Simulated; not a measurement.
# Cost against accuracy in the optics of Te2Pd (model structure)

Settings are changed, step by step, from a base run on Te2Pd (model structure). The structure is a model built here, which may or may not match a known phase.

Program: an electronic-structure code. Level of theory: DFT, PBE, plane-wave PAW, default files, scalar-relativistic, independent-particle optical response without local fields. Results are calculated unless marked as measured.

## Step 1: The structure

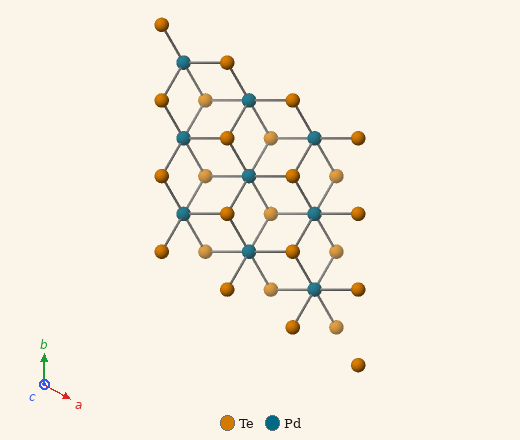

The starting structure, seen from above (tellurium orange, palladium blue). 3×3×1 cells are drawn. Bonds to atoms that aren't drawn are left out. Some periodic images of atoms are drawn too.

The cell holds 3 atoms: 2 Te and 1 Pd. Cell: a = 3.991 Å, b = 3.991 Å, c = 29.276 Å, α = 90.0°, β = 90.0°, γ = 120.0°. All Ni replaced by Pd in a single layer of NiTe2. Vacuum lies along c. The height across the vacuum is the one that the program set for its solve, not the one typed.

## Step 2: Relaxation

The structure was built or cut out here, so it is relaxed before any spectrum is computed.

This step: DFT, PBE, plane-wave PAW, default files, scalar-relativistic, relaxation.

Input file input.yaml:

```yaml
crystal:
  lattice:
    - [3.99130875, 0.0, 0.0]
    - [-1.99565438, 3.45657477, 0.0]
    - [0.0, 0.0, 18.6485]
  atoms:
    - { symbol: Te, position: [0.0, 0.0, 0.57340769] }
    - { symbol: Te, position: [0.66666667, 0.33333333, 0.42659231] }
    - { symbol: Pd, position: [0.33333333, 0.66666667, 0.5] }
  periodic: [true, true, false]
kpoints:
  mp_grid: { grid: [8, 8, 1] }
scf:
  occupations: { method: fermi_dirac, width: 0.05 }
hamiltonian:
  xc: pbe
  pseudopotentials: { kind: paw }
output:
  forces: true
  stress: true
relax:
  f_tol: 0.02
  max_steps: 50
  cell: {}
```

Run with:

```sh
dft run input.yaml --threads 4 --pin off --max-ram 8192MiB --backend cpu --events-out ev --progress --plain --runs-dir out
```

Numbers of over 12 decimals in the logs are rounded to 6 here.

What it wrote:

```text
[...]
F+E_penalty+E_count = -20933.49625065 eV   max|allowed force component| = 9.572e-3 eV/Å   (the final SCF, on the basis selected at the relaxed cell)
  cell:  # Å, volume = 410.2410 Å³
    - [4.022537, 2.909337350347879e-9, 0]
    - [-2.011268, 3.483619, 0]
    - [0, 0, 29.27577322786]
  atoms:
    - { symbol: Te, position: [0, 0, 0.365768] }
    - { symbol: Te, position: [0.666667, 0.333333, 0.271226] }
    - { symbol: Pd, position: [0.333333, 0.666667, 0.318497] }
[key lines of the parts left out:]
SCF converged after 7 iterations
Free energy (F): -20933.496251 eV
Fermi energy:    -4.500444 eV
P = ½ c Tr σ = 0.0386 N/m
```

Run time: 14 s. Hardware: 4 threads of Intel Xeon Platinum 8259CL at 2.50GHz (Skylake/Cascade Lake), shared host; peak memory 0.81 GiB; 49 s of CPU time.

With the open boundary the program solves in a cell lengthened to 29.3 Å along the normal; volumes below are of that cell.

Relaxation path:

| step | energy less that of the first step (eV) | largest force component (eV/Å) | volume (Å³) |
| --- | --- | --- | --- |
| 1 | 0.0000 | 0.2756 | 403.90 |
| 2 | 0.0313 | 0.5521 | 408.60 |
| 3 | -0.0120 | 0.0357 | 408.73 |
| 4 | -0.0125 | 0.0095 | 410.24 |
| 5* | -0.0127 | 0.0096 | 410.24 |

Relaxation steps marked * repeat the geometry before them on a plane-wave basis chosen anew for their cell, so energy and pressure can jump there. Relaxation step 2 was tried and not accepted.

The run keeps the 12 symmetry operations that it works with, so distortions that break them were not tested.

| cell as run | before | after | change |
| --- | --- | --- | --- |
| a (Å) | 3.991 | 4.023 | +0.8 % |
| b (Å) | 3.991 | 4.023 | +0.8 % |

The atoms that moved most (Å, along periodic axes as changes of fractional coordinates times the final cell, across vacuum about the mean position):

| atom | dx | dy | dz | length |
| --- | --- | --- | --- | --- |
| Te2 | 0.000 | 0.000 | -0.015 | 0.015 |
| Te1 | 0.000 | 0.000 | 0.015 | 0.015 |

The relaxed structure:

```xyz
3
Lattice="4.0225 0.0000 0.0000 -2.0113 3.4836 0.0000 0.0000 0.0000 29.2758" Properties=species:S:1:pos:R:3
Te    0.0000    0.0000   10.7081
Te    2.0113    1.1612    7.9404
Pd    0.0000    2.3224    9.3243
```

The relaxation ends with a largest force component of 0.0096 eV/Å.

## Step 3: Spectrum

With the density converged, the vertical transitions are summed over the zone.

This step: DFT, PBE, plane-wave PAW, default files, scalar-relativistic, independent-particle optical response without local fields.

Input file input.yaml:

```yaml
crystal:
  lattice:
    - [4.0225367928, 2.9e-09, 0.0]
    - [-2.0112683989, 3.4836190488, 0.0]
    - [0.0, 0.0, 17.77]
  atoms:
    - { symbol: Te, position: [0.0, 0.0, 0.5778781321] }
    - { symbol: Te, position: [0.6666666667, 0.3333333333, 0.4221218679] }
    - { symbol: Pd, position: [0.3333333333, 0.6666666667, 0.5] }
kpoints:
  mp_grid: { grid: [8, 8, 1] }
scf:
  occupations: { method: gaussian, width: 0.02 }
hamiltonian:
  xc: pbe
  pseudopotentials: { kind: paw }
output:
  optics:
    e_range: [0, 10]
    de: 0.05
    sigma: 0.1
    nscf_kmesh: { grid: [15, 15, 1] }
    bands: { spectra_wanted_up_to: 10 }
```

What it wrote:

```text
[...]
Crystal: 3 atoms, lattice volume = 249.011 Å³
Basis set: ecut = 420 eV, 4895 PW (Γ)
Bands: 30, of which v1, the nominal top of the filled ones, is band 25 counted from 1 (24 counted from 0)
[...]
k-points: 10 of 64
[...]
SCF 1 converged in 10 iterations: F = -20933.495560 eV  dr2 = 3.16e-12
[...]
SCF converged after 10 iterations
Free energy (F): -20933.495560 eV
[...]
Fermi energy:    0.643094 eV
[...]
(head of the table of spectra)
# eps_inf(xx yy zz) = 16.989472 16.989472 4.601379
# eps_inf_bands = all
# eps_inf_summed_bands(xx yy zz) = 16.909816 16.909816 4.519388
# eps_inf_completed(xx yy zz) = 16.989472 16.989472 4.601379
# k_sum = mesh_cells
# eps2_relative_error = 0.0006
# eps_inf_relative_error = 0.0038
# f_sum_n_eff(xx yy zz) = 19.531894 19.531894 19.261664 of n_electrons = 50.000000
# f_sum_n_eff_momentum_only(xx yy zz) = 13.711995 13.711995 13.554154
# n_bands = 55
# n_bands_set_by = photon_energy
# valid_up_to_ev = 14.469387
# evaluated_top_ev = 102.100000
# all_electron_strengths = true
# band_completion = completed
# lanczos_steps = 10
# wanted_up_to_ev = 10.000000
# change_inside_cells = 0.0008 (estimated)
```

The job ended after 28 s (4 threads; peak memory 1.3 GiB).

This step gave:

* static polarisability along x: 22.61 Å
* onset (0.5 % absorbance, or the direct gap if higher): 0.5666 eV
* strongest absorbance peak: 1.031 eV
* peak absorbance: 18.15 %
* least direct gap on the mesh: 0.5666 eV
* bands summed: 55
* spectra valid up to: 14.47 eV
* program's estimate of the k-sum error in Im epsilon: 0.06 %
* electrons in the f-sum: 19.53

The absorbance of the free sheet, E ∥ x or y has structure finer than the step of the table below, so its rows give means over 0.5 eV, whole bins alone (the curve runs from 0 to 10 eV). Peaks (eV: height): 1.05: 18.1, 2.25: 11.7, 3.00: 12.4, 5.65: 15.0, 6.15: 12.6, 8.75: 9.79, 9.80: 11.8.

The absorbance of the free sheet, E ∥ x or y by photon energy; means over each step:

| photon energy (eV) | absorbance of the free sheet, E ∥ x or y (%) |
| --- | --- |
| 0.5 | 3.79 |
| 1.0 | 15.4 |
| 1.5 | 12.0 |
| 2.0 | 9.93 |
| 2.5 | 9.90 |
| 3.0 | 9.43 |
| 3.5 | 2.82 |
| 4.0 | 5.19 |
| 4.5 | 2.91 |
| 5.0 | 6.91 |
| 5.5 | 13.4 |
| 6.0 | 11.5 |
| 6.5 | 9.45 |
| 7.0 | 9.09 |
| 7.5 | 6.84 |
| 8.0 | 6.16 |
| 8.5 | 7.88 |
| 9.0 | 8.17 |
| 9.5 | 10.0 |

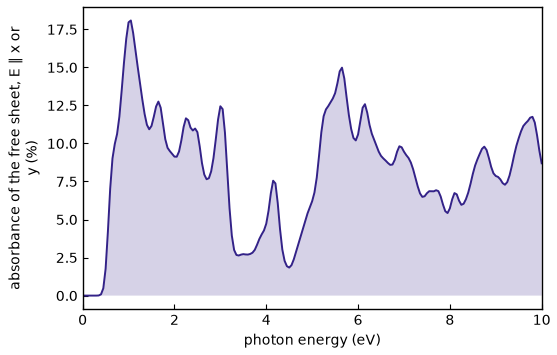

Absorbance of the free sheet, E ∥ x or y, plotted against photon energy.

## Step 4: Settings drawn wide

A run with unusual but legal settings.

input.yaml, as its differences from that of step 3:

```diff
@@ -10,5 +10,6 @@
 kpoints:
-  mp_grid: { grid: [8, 8, 1] }
+  mp_grid: { grid: [5, 5, 1] }
 scf:
-  occupations: { method: gaussian, width: 0.02 }
+  occupations: { method: tetrahedron_uncorrected }
+  n_extra_bands: 8
 hamiltonian:
```

What it wrote:

```text
[...]
Crystal: 3 atoms, lattice volume = 249.011 Å³
Basis set: ecut = 420 eV, 4895 PW (Γ)
Bands: 33, of which v1, the nominal top of the filled ones, is band 25 counted from 1 (24 counted from 0)
Symmetry: 12 space group operations
[...]
k-points: 5 of 25
[...]
SCF iter   1: F=—  HF=-20933.416721 eV  |F-HF|=—  |Δ(HF+E_count)|=         —  Δρ=3.71e-3  dr2=6.15e-2  ethr=1.77e-3  ⟨swp⟩=8.6  Hψ=839  notcnv=0
[...]
SCF iter  10: F=-20933.410216 eV  HF=-20933.410216 eV  |F-HF|=0.00e0  |Δ(HF+E_count)|=  6.18e-11  Δρ=4.45e-8  dr2=7.10e-12  ethr=1.00e-12  ⟨swp⟩=7.6  Hψ=551  notcnv=0
SCF 1 converged in 10 iterations: F = -20933.410216 eV  dr2 = 7.10e-12
[...]
NSCF: frozen V_eff on 27 k-points
[...]
output.optics: what the bands over the 55 summed would add to eps1, eps2 and the energy-loss function is held between a lower and an upper bound (10 Lanczos steps). eps1, eps2 and their loss function (loss_summed_bands) are given on every row as the summed bands alone make them. Along an axis, on a row where the two bounds hold the loss function to about 1 % of the greater of itself and 0.5 % of |1/eps|, its cell (loss_completed) is given, with the completed eps1 and eps2 that it is formed of (a cell that is left empty reads nan in the table and null in the record). The two bounds hold it so along every axis on all 201 rows up to 10.000 eV. [rest of the remark cut]
SCF converged after 10 iterations
Free energy (F): -20933.410216 eV
[...]
Internal energy: -20933.410216 eV  (E = F + TS)
E sigma→0 (E₀):  -20933.410216 eV
Fermi energy:    0.508012 eV
[...]
--- Band table (eV; the first three rows and the last of 5) ---
  k-point 0: bands = [... 21 lower, -1.4982, -0.1882, 0.5080, 0.5080, 2.1540, 2.1540, 4.3112, 4.5708, ... 4 higher]
  k-point 1: bands = [... 21 lower, -1.9259, -0.7675, -0.0788, 0.2112, 0.7577, 1.9703, 4.8662, 5.1285, ... 4 higher]
  k-point 2: bands = [... 21 lower, -2.3083, -2.2057, -1.2530, -0.9127, 1.3961, 1.9594, 4.1996, 5.6328, ... 4 higher]
  k-point 4: bands = [... 21 lower, -2.7136, -2.3554, -1.4110, -1.2107, 1.0591, 1.4007, 5.2367, 6.6066, ... 4 higher]
```

Wall time 27 s (4 threads); peak memory 1.2 GiB.

In the SCF lines HF is the Harris–Foulkes energy and dr2 the Hartree energy of the density residual, in eV; the loop may stop once dr2 is under the threshold and the program's other checks hold. Hψ counts applications of the Hamiltonian.

The run finished with changed settings (kpoints.mp_grid.grid = [5, 5, 1], scf.occupations.method = "tetrahedron_uncorrected" and scf.n_extra_bands = 8); it serves as a test.

The static polarisability goes from 22.6 to 23.4 Å, the least direct gap goes from 0.567 to 0.547 eV, the onset goes from 0.567 to 0.547 eV and the strongest peak goes from 1.03 to 1.02 eV, at about the same cost.

The absorbance of the free sheet has structure finer than the step of the table below, so its rows give means over 0.5 eV, whole bins alone (the curve runs from 0 to 10 eV). Peaks (eV: height): sound run 1.05: 18.1, 2.25: 11.7, 3.00: 12.4, 5.65: 15.0, 6.15: 12.6, 8.75: 9.79, 9.80: 11.8; this run 1.00: 18.0, 2.25: 11.8, 3.00: 12.4, 5.65: 14.9, 6.15: 12.6, 8.75: 9.90, 9.80: 11.6.

The runs together. The absorbance of the free sheet by photon energy; means over each step:

| photon energy (eV) | sound run (%) | this run (%) |
| --- | --- | --- |
| 0.5 | 3.79 | 4.18 |
| 1.0 | 15.4 | 15.4 |
| 1.5 | 12.0 | 12.0 |
| 2.0 | 9.93 | 9.92 |
| 2.5 | 9.90 | 9.92 |
| 3.0 | 9.43 | 9.35 |
| 3.5 | 2.82 | 2.74 |
| 4.0 | 5.19 | 4.97 |
| 4.5 | 2.91 | 3.04 |
| 5.0 | 6.91 | 6.85 |
| 5.5 | 13.4 | 13.4 |
| 6.0 | 11.5 | 11.5 |
| 6.5 | 9.45 | 9.45 |
| 7.0 | 9.09 | 9.11 |
| 7.5 | 6.84 | 6.87 |
| 8.0 | 6.16 | 6.10 |
| 8.5 | 7.88 | 7.75 |
| 9.0 | 8.17 | 8.12 |
| 9.5 | 10.0 | 9.91 |

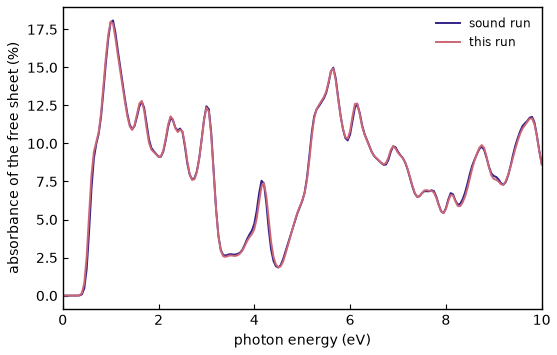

Absorbance of the free sheet, plotted against photon energy.

## Step 5: Outcome

| Item | Value |
| --- | --- |
| static polarisability along x | 22.6 Å |
| onset (0.5 % absorbance, or the direct gap if higher) | 0.567 eV |
| strongest absorbance peak | 1.03 eV |
| peak absorbance | 18.1 % |

**Reading.** Lines 0.1 eV wide carry a tail of absorption under the direct gap, past the threshold already at 0.45 eV. Excitons and phonon-assisted transitions are missing, and so are local fields; PBE gaps are as a rule too small, which pulls the onset down and the polarisability up. In the base run ε includes the program's bounded estimate of what the bands above those summed add. Spin-orbit coupling is left out although heavy atoms are present. In the base run the cell is 17.8 Å high, and the in-plane polarisability is (ε − 1) times that height over 4π; a run in another cell uses its own height.

[Logs are printed without paths, hosts, clocks, repeated set-up lines and the standing remarks that a program may print on its own settings, such as how far it seeks lower states.]

[Hosts, paths, dates, database ids (printed as entryN), source tags and the programs' standing remarks are cut or masked in the printed files.]
